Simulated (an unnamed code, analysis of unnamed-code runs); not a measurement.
# monolayer IrCl3 with a Li adatom (hollow): binding, spin and levels, part 2 of 3

Question: how strongly does the Li adatom (hollow) bind to monolayer IrCl3, in which spin state, and does it put states into the gap? Model: a cell of 32 host atoms with 1 Li put in, with vacuum above and below.

unnamed code; plane-wave PAW DFT, PBE; supercells relaxed in a periodic cell with vacuum, the primitive cell and the final single points with the Coulomb interaction cut along the normal.

So far, gap on the k-mesh (eV): step 4 (band edges against the vacuum level) 1.98.

## 5. Relaxing the neutral defect

Level of this step: plane-wave PAW DFT, PBE, fully periodic cell with vacuum; relaxation of a defect in a monolayer at fixed charge, a uniform background where charged (unnamed code).

Atoms start from random displacements, so no symmetry is imposed. The relaxation runs in a plain periodic cell, 22 Å high against 37 Å with the cut-off, with 19 Å between the perfect sheet and its image; that is cheaper, but a defect with a dipole feels the field of its images there. The electron count is odd, and the moment is held at 1 μB.

q0_M1.relax_smeared/input.yaml reads:

```yaml
crystal:
  lattice:
    - [12.27316789, -0.00102808, 0.0]
    - [-6.13470152, 10.62881627, 0.0]
    - [0.0, 0.0, 22.0]
  atoms:
    - { symbol: Ir, position: [0.49072559, 0.33325479, 0.5] }
    - { symbol: Ir, position: [0.15740362, 0.16659381, 0.5] }
    - { symbol: Cl, position: [0.0011845, -6.631e-05, 0.44121775] }
    - { symbol: Cl, position: [0.32406461, 0.17705431, 0.44121151] }
    - { symbol: Cl, position: [0.14694471, 0.3228138, 0.44121775] }
    - { symbol: Cl, position: [0.0011845, 0.1770348, 0.55878225] }
    - { symbol: Cl, position: [0.32406461, 0.32279429, 0.55878849] }
    - { symbol: Cl, position: [0.14694471, 0.49991491, 0.55878225] }
    - { symbol: Ir, position: [0.49072559, 0.83325479, 0.5] }
    - { symbol: Ir, position: [0.15740362, 0.66659381, 0.5] }
    - { symbol: Cl, position: [0.0011845, 0.49993369, 0.44121775] }
    - { symbol: Cl, position: [0.32406461, 0.67705431, 0.44121151] }
    - { symbol: Cl, position: [0.14694471, 0.8228138, 0.44121775] }
    - { symbol: Cl, position: [0.0011845, 0.6770348, 0.55878225] }
    - { symbol: Cl, position: [0.32406461, 0.82279429, 0.55878849] }
    - { symbol: Cl, position: [0.14694471, 0.99991491, 0.55878225] }
    - { symbol: Ir, position: [0.99072559, 0.33325479, 0.5] }
    - { symbol: Ir, position: [0.65740362, 0.16659381, 0.5] }
    - { symbol: Cl, position: [0.5011845, -6.631e-05, 0.44121775] }
    - { symbol: Cl, position: [0.82406461, 0.17705431, 0.44121151] }
    - { symbol: Cl, position: [0.64694471, 0.3228138, 0.44121775] }
    - { symbol: Cl, position: [0.5011845, 0.1770348, 0.55878225] }
    - { symbol: Cl, position: [0.82406461, 0.32279429, 0.55878849] }
    - { symbol: Cl, position: [0.64694471, 0.49991491, 0.55878225] }
    - { symbol: Ir, position: [0.99072559, 0.83325479, 0.5] }
    - { symbol: Ir, position: [0.65740362, 0.66659381, 0.5] }
    - { symbol: Cl, position: [0.5011845, 0.49993369, 0.44121775] }
    - { symbol: Cl, position: [0.82406461, 0.67705431, 0.44121151] }
    - { symbol: Cl, position: [0.64694471, 0.8228138, 0.44121775] }
    - { symbol: Cl, position: [0.5011845, 0.6770348, 0.55878225] }
    - { symbol: Cl, position: [0.82406461, 0.82279429, 0.55878849] }
    - { symbol: Cl, position: [0.64694471, 0.99991491, 0.55878225] }
    - { symbol: Li, position: [0.481463, 0.499849, 0.62982291] }
basis:
  ecutwfc: 420
  xc_grid: 2
hamiltonian:
  xc: pbe
kpoints:
  mp_grid: { grid: [1, 1, 1] }
magnetization:
  spin_polarized: true
  initial_magnetization: 1
  spin_locking: { lock_magnetization: hard }
scf:
  occupations: { method: fermi_dirac, width: 0.01 }
  max_iter: 100
output:
  forces: true
relax:
  f_tol: 0.03
  max_steps: 80
  random_displacement: { amplitude: 0.03, seed: 538 }
```

Launch:

```
$ dft run input.yaml --threads 4 --pin off --max-ram 15073MiB --backend cpu --events-out ev --progress --plain --runs-dir out
```

Numbers of over 12 decimals in the logs are rounded to 6 here.

The program printed:

```text
[...]
Crystal: 33 atoms, lattice volume = 2869.745 Å³
Basis set: ecut = 420 eV, 56163 PW (Γ), exchange–correlation on 180×180×300 points (8 copies of the dense FFT grid, shifted against one another)
Bands: 187, of which v1, the nominal top of the filled ones, is band 154 counted from 1 (153 counted from 0)
Symmetry: 1 space group operations
k-points: 1
[...]
Starting moments: Σ|m| = 1 μB on 33 of 33 sites
[...]
SCF iter   1: F=—  HF=-121596.220738 eV  |F-HF|=—  |Δ(HF+E_count)|=         —  Δρ=1.42e-2 (↑1.34e-2 ↓1.42e-2)  dr2=6.62e0  dr2_m=3.08e-2  M=1.000 μB ∫|m|=1.005 μB  β_m=0.30  ethr=2.15e-3  ⟨swp⟩=2.0  Hψ=2034  notcnv=0
[...]
spin=Collinear: Resta preconditioning applied to the charge; magnetization (m = ρ↑ − ρ↓) channel mixes plain (no charge-response kernel on spin).
SCF iter   2: F=—  HF=-121603.558770 eV  |F-HF|=—  |Δ(HF+E_count)|=    7.34e0  Δρ=1.01e-2 (↑9.47e-3 ↓1.01e-2)  dr2=3.14e0  dr2_m=1.91e-2  M=1.000 μB ∫|m|=1.007 μB  β_m=0.64  ethr=2.15e-3  ⟨swp⟩=2.0  Hψ=410  notcnv=0
[...]
SCF iter  13: F=-121610.890277 eV  HF=-121610.890278 eV  |F-HF|=4.72e-7  |Δ(HF+E_count)|=   2.33e-8  Δρ=3.16e-6 (↑3.16e-6 ↓6.17e-7)  dr2=5.76e-7  dr2_m=6.35e-8  M=1.000 μB ∫|m|=1.061 μB  ethr=5.29e-10  ⟨swp⟩=2.0  Hψ=688  notcnv=0
SCF 1 converged in 13 iterations: F = -121610.890277 eV  dr2 = 5.76e-7
[...]
relax step   1: F+E_penalty+E_count = -121610.89027727 eV  Δ(F+E_penalty+E_count) = +0.000e0 eV  max|allowed force component| = 7.207e-1 eV/Å  Δτ_max = 0.0000 Å  (13 SCF iters, dr2 threshold 2.25e-5 eV, accepted)
[...]
relax step   2: F+E_penalty+E_count = -121611.20336448 eV  Δ(F+E_penalty+E_count) = -3.131e-1 eV  max|allowed force component| = 3.988e-1 eV/Å  Δτ_max = 0.1991 Å  (10 SCF iters, dr2 threshold 3.25e-5 eV, accepted)
relax step   3: F+E_penalty+E_count = -121611.31734233 eV  Δ(F+E_penalty+E_count) = -1.140e-1 eV  max|allowed force component| = 1.981e-1 eV/Å  Δτ_max = 0.1909 Å  (15 SCF iters, dr2 threshold 9.94e-6 eV, accepted)
relax step   4: F+E_penalty+E_count = -121611.35579038 eV  Δ(F+E_penalty+E_count) = -3.845e-2 eV  max|allowed force component| = 1.337e-1 eV/Å  Δτ_max = 0.1105 Å  (8 SCF iters, dr2 threshold 9.69e-6 eV, accepted)
relax step   5: F+E_penalty+E_count = -121611.37951056 eV  Δ(F+E_penalty+E_count) = -2.372e-2 eV  max|allowed force component| = 8.193e-2 eV/Å  Δτ_max = 0.1100 Å  (10 SCF iters, dr2 threshold 4.41e-6 eV, accepted)
relax step   6: F+E_penalty+E_count = -121611.39686945 eV  Δ(F+E_penalty+E_count) = -1.736e-2 eV  max|allowed force component| = 9.741e-2 eV/Å  Δτ_max = 0.1027 Å  (10 SCF iters, dr2 threshold 2.52e-6 eV, accepted)
relax step   7: F+E_penalty+E_count = -121611.41629034 eV  Δ(F+E_penalty+E_count) = -1.942e-2 eV  max|allowed force component| = 1.903e-1 eV/Å  Δτ_max = 0.0955 Å  (10 SCF iters, dr2 threshold 3.56e-6 eV, accepted)
relax step   8: F+E_penalty+E_count = -121611.46221310 eV  Δ(F+E_penalty+E_count) = -4.592e-2 eV  max|allowed force component| = 1.979e-1 eV/Å  Δτ_max = 0.1953 Å  (6 SCF iters, dr2 threshold 3.62e-5 eV, accepted)
relax step   9: F+E_penalty+E_count = -121611.45805347 eV  Δ(F+E_penalty+E_count) = +4.160e-3 eV  max|allowed force component| = 3.897e-1 eV/Å  Δτ_max = 0.1944 Å  (6 SCF iters, dr2 threshold 3.91e-5 eV, rejected (line search))
relax step  10: F+E_penalty+E_count = -121611.50334034 eV  Δ(F+E_penalty+E_count) = -4.113e-2 eV  max|allowed force component| = 7.529e-2 eV/Å  Δτ_max = 0.0950 Å  (8 SCF iters, accepted)
relax step  11: F+E_penalty+E_count = -121611.51602338 eV  Δ(F+E_penalty+E_count) = -1.268e-2 eV  max|allowed force component| = 4.880e-2 eV/Å  Δτ_max = 0.1000 Å  (8 SCF iters, accepted)
relax step  12: F+E_penalty+E_count = -121611.52397675 eV  Δ(F+E_penalty+E_count) = -7.953e-3 eV  max|allowed force component| = 4.280e-2 eV/Å  Δτ_max = 0.1442 Å  (8 SCF iters, accepted)
relax step  13: F+E_penalty+E_count = -121611.51743135 eV  Δ(F+E_penalty+E_count) = +6.545e-3 eV  max|allowed force component| = 1.091e-1 eV/Å  Δτ_max = 0.1691 Å  (8 SCF iters, rejected (line search))
[...]
relax step  14: F+E_penalty+E_count = -121611.52810784 eV  Δ(F+E_penalty+E_count) = -4.131e-3 eV  max|allowed force component| = 2.742e-2 eV/Å  Δτ_max = 0.0830 Å  (8 SCF iters, accepted)
SCF converged after 8 iterations
Stability checked in part: among states of this total moment the steps that led to this state did not find it unstable. No probe was made; neither looks for a lower state of another moment (fixed_total_moment; see scf.lower_state_search)
Magnetization: 1.0000 μB (154.0000 up, 153.0000 down)
Absolute magnetization: 1.1162 μB (∫|ρ↑−ρ↓|, with the PAW one-centre terms)
[...]
Per-site moments (μB) at R_I (Å): [(-0.010238, 0.964990), (0.573256, 0.954419), (0.122051, 0.965033), [... 30 left out ...]
Free energy (F): -121611.528108 eV
[...]
Internal energy: -121611.528108 eV  (E = F + TS)
E sigma→0 (E₀):  -121611.528108 eV
Fermi energy:    -1.453264 (↑ -1.449982, ↓ -1.727739) eV
[...]
--- Forces (eV/Å), atoms counted from 1 ---
  atom   1  Ir    -0.01921384     0.02723443     0.00498359
  atom   2  Ir    -0.00322437    -0.01657138    -0.00206547
  atom   3  Cl     0.00258601     0.00664831     0.00491756
  atom   4  Cl     0.00592643    -0.00265857    -0.00032980
  atom   5  Cl     0.00413964     0.00396272     0.00977076
  atom   6  Cl     0.00227957     0.00641525     0.00145363
  atom   7  Cl     0.00631156    -0.00524204    -0.01092065
  atom   8  Cl    -0.01118132    -0.00147525    -0.00623761
  atom   9  Ir    -0.01819000     0.00654360     0.00780113
  atom  10  Ir     0.00086684     0.01245514     0.00303324
  atom  11  Cl     0.00235828     0.00091249    -0.00100374
  atom  12  Cl     0.00091574    -0.00907282     0.00384930
  atom  13  Cl     0.01015419     0.00272929    -0.00549977
  atom  14  Cl    -0.00468906     0.00024089    -0.00146799
  atom  15  Cl    -0.00567239     0.00009727     0.02005463
  atom  16  Cl     0.00387088    -0.00318573     0.00534829
  atom  17  Ir    -0.00681402    -0.00265028     0.00769779
  atom  18  Ir     0.01755852    -0.01802253     0.00042123
  atom  19  Cl    -0.01222899     0.00849943    -0.01174973
  atom  20  Cl     0.00487058     0.00380265    -0.00822895
  atom  21  Cl    -0.00554300    -0.00180493     0.01396938
  atom  22  Cl     0.00280773    -0.00036644    -0.00705187
  atom  23  Cl    -0.00028533    -0.00180869    -0.00354499
  atom  24  Cl    -0.00794621    -0.00376873    -0.00559441
  atom  25  Ir     0.00034326     0.00315878     0.00502139
  atom  26  Ir     0.00151381    -0.02742145     0.02021026
  atom  27  Cl     0.00089335    -0.00156048    -0.00069881
  atom  28  Cl     0.00197806    -0.00049799    -0.01097788
  atom  29  Cl     0.00129166    -0.00108406     0.00082473
  atom  30  Cl     0.02328808     0.00602307    -0.02224087
  atom  31  Cl    -0.00096303     0.00177420    -0.01145407
  atom  32  Cl     0.00172392     0.00006913    -0.00727006
  atom  33  Li     0.00029206     0.00663712     0.00711641
  max |Σ_I F_I| component: 1.37e-4 eV/Å
--- Relaxed structure (14 steps of the walk, 12 accepted, 0 SCFs on fresh bases) ---
  F+E_penalty+E_count = -121611.52810784 eV   max|allowed force component| = 2.742e-2 eV/Å
  atoms:
    - { symbol: Ir, position: [0.491868, 0.331826, 0.506967] }
    - { symbol: Ir, position: [0.148338, 0.164230, 0.496831] }
    - { symbol: Cl, position: [-0.014415, -0.024630, 0.429739] }
    - { symbol: Cl, position: [0.324379, 0.185112, 0.447595] }
    - { symbol: Cl, position: [0.144329, 0.325149, 0.440253] }
    - { symbol: Cl, position: [-0.009454, 0.172101, 0.554472] }
    - { symbol: Cl, position: [0.347692, 0.328123, 0.581074] }
    - { symbol: Cl, position: [0.145458, 0.498445, 0.558437] }
    - { symbol: Ir, position: [0.491297, 0.835061, 0.500350] }
    - { symbol: Ir, position: [0.158422, 0.667118, 0.499858] }
    - { symbol: Cl, position: [0.001955, 0.503867, 0.440454] }
    - { symbol: Cl, position: [0.325718, 0.676906, 0.441867] }
    - { symbol: Cl, position: [0.145996, 0.819490, 0.439355] }
    - { symbol: Cl, position: [0.004989, 0.679413, 0.559676] }
    - { symbol: Cl, position: [0.324615, 0.826028, 0.558247] }
    - { symbol: Cl, position: [0.140173, 0.998534, 0.553289] }
    - { symbol: Ir, position: [0.987619, 0.334497, 0.498268] }
    - { symbol: Ir, position: [0.655523, 0.165859, 0.498714] }
    - { symbol: Cl, position: [0.500564, -0.003403, 0.440383] }
    - { symbol: Cl, position: [0.821743, 0.181381, 0.438035] }
    - { symbol: Cl, position: [0.636702, 0.318276, 0.440854] }
    - { symbol: Cl, position: [0.501119, 0.170754, 0.561036] }
    - { symbol: Cl, position: [0.820230, 0.323904, 0.557000] }
    - { symbol: Cl, position: [0.662273, 0.506024, 0.563996] }
    - { symbol: Ir, position: [0.988213, 0.828612, 0.496701] }
    - { symbol: Ir, position: [0.659124, 0.667343, 0.502976] }
    - { symbol: Cl, position: [0.495481, 0.497104, 0.449964] }
    - { symbol: Cl, position: [0.815210, 0.665685, 0.442206] }
    - { symbol: Cl, position: [0.645430, 0.818729, 0.442610] }
    - { symbol: Cl, position: [0.508033, 0.686755, 0.564954] }
    - { symbol: Cl, position: [0.828690, 0.827728, 0.557279] }
    - { symbol: Cl, position: [0.650581, 1.002292, 0.557723] }
    - { symbol: Li, position: [0.496635, 0.512074, 0.613531] }
```

Run time: 6.3 min. Hardware: 4 threads of Arm Neoverse V2, shared host; peak memory 3.6 GiB; 25 min of CPU time.

In the next tables energies count from the displaced start, and moves from the positions in the input.

Step by step:

| step | energy less that of the first step (eV) | largest force component (eV/Å) |
| --- | --- | --- |
| 1 | 0.0000 | 0.7207 |
| 2 | -0.3131 | 0.3988 |
| 3 | -0.4271 | 0.1981 |
| 4 | -0.4655 | 0.1337 |
| 5 | -0.4892 | 0.0819 |
| 6 | -0.5066 | 0.0974 |
| 7 | -0.5260 | 0.1903 |
| 8 | -0.5719 | 0.1979 |
| 9 | -0.5678 | 0.3897 |
| 10 | -0.6131 | 0.0753 |
| 11 | -0.6257 | 0.0488 |
| 12 | -0.6337 | 0.0428 |
| 13 | -0.6272 | 0.1091 |
| 14 | -0.6378 | 0.0274 |

Relaxation steps 9, 13 were tried and not accepted.

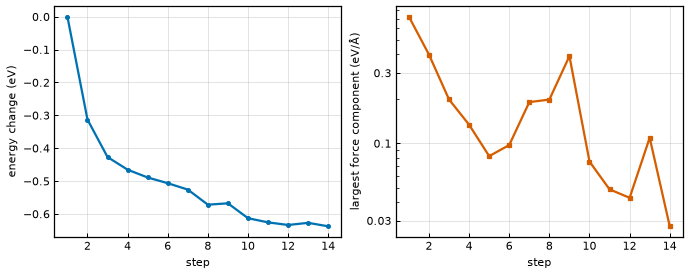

Energy and largest force along the relaxation.

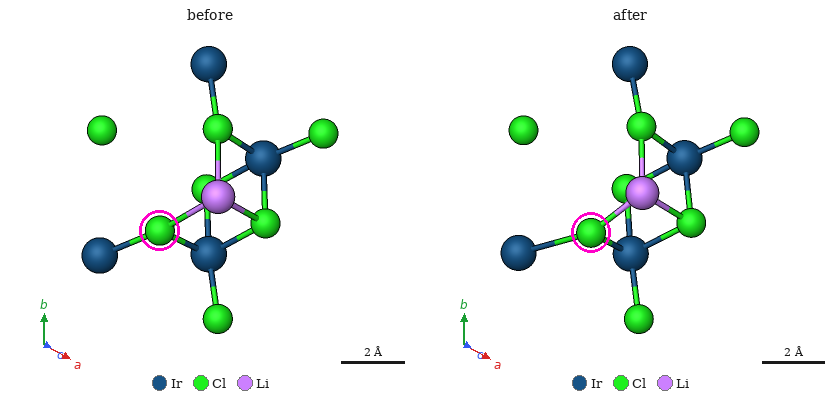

Before and after: the atoms that start within 5 Å of the centre. Cl7, which moves most, is ringed if it is among them. Bonds to atoms that aren't drawn are left out.

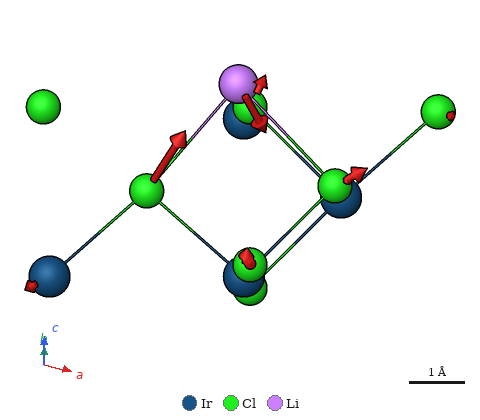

Displacements in the relaxation from the typed sites near the centre, exaggerated, the mean shift taken out; the longest in the cell stands for 0.55 Å. Bonds to atoms that aren't drawn are left out.

The atoms that moved most (Å, from the sites as typed, ahead of the random displacement, the mean shift of all atoms taken out):

| atom | dx | dy | dz | length |
| --- | --- | --- | --- | --- |
| Cl7 | 0.259 | 0.059 | 0.487 | 0.555 |
| Li33 | 0.113 | 0.132 | -0.362 | 0.401 |
| Cl3 | -0.039 | -0.259 | -0.256 | 0.366 |
| Cl24 | 0.152 | 0.067 | 0.111 | 0.200 |
| Cl27 | -0.051 | -0.028 | 0.189 | 0.198 |
| Cl30 | 0.026 | 0.106 | 0.133 | 0.171 |
| Cl4 | -0.044 | 0.088 | 0.137 | 0.169 |
| Ir1 | 0.024 | -0.013 | 0.150 | 0.152 |

Final coordinates:

```xyz
33
Lattice="12.2732 -0.0010 0.0000 -6.1347 10.6288 0.0000 0.0000 0.0000 22.0000" Properties=species:S:1:pos:R:3
Ir    4.0011    3.5264   11.1533
Ir    0.8131    1.7454   10.9303
Cl   -0.0258   -0.2618    9.4543
Cl    2.8456    1.9672    9.8471
Cl   -0.2233    3.4558    9.6856
Cl   -1.1718    1.8292   12.1984
Cl    2.2543    3.4872   12.7836
Cl   -1.2726    5.2977   12.2856
Ir    0.9069    8.8752   11.0077
Ir   -2.1482    7.0905   10.9969
Cl   -3.0671    5.3555    9.6900
Cl   -0.1550    7.1944    9.7211
Cl   -3.2355    8.7101    9.6658
Cl   -4.1068    7.2214   12.3129
Cl   -1.0834    8.7794   12.2814
Cl   -4.4053   10.6131   12.1724
Ir   10.0692    3.5543   10.9619
Ir    7.0279    1.7622   10.9717
Cl    6.1644   -0.0367    9.6884
Cl    8.9727    1.9270    9.6368
Cl    5.8618    3.3822    9.6988
Cl    5.1028    1.8144   12.3428
Cl    8.0798    3.4419   12.2540
Cl    5.0239    5.3778   12.4079
Ir    7.0452    8.8061   10.9274
Ir    3.9956    7.0924   11.0655
Cl    3.0315    5.2831    9.8992
Cl    5.9214    7.0746    9.7285
Cl    2.8988    8.7015    9.7374
Cl    2.0221    7.2989   12.4290
Cl    5.0928    8.7969   12.2601
Cl    1.8359   10.6525   12.2699
Li    2.9539    5.4422   13.4977
```

With the common shift of the atoms taken out, the largest displacement is 0.55 Å, and the sheet with its defect is 1.46 Å thicker than the perfect one.

The adatom ends 0.71 Å above the sheet's highest atom, with Cl7 at 2.20 Å, Cl30 at 2.34 Å, Cl24 at 2.34 Å and Ir26 at 3.12 Å nearest.

(Continued in part 3 of 3.)

[Logs are printed without paths, hosts, clocks, repeated set-up lines and the standing remarks that a program may print on its own settings, such as how far it seeks lower states.]

[Hosts, paths, dates, database ids (printed as entryN), source tags and the programs' standing remarks are cut or masked in the printed files.]

[Maps of the electrostatic potential energy from the unnamed code leave out the sawtooth potential of an applied field or a dipole correction, so their vacuum need not be flat.]
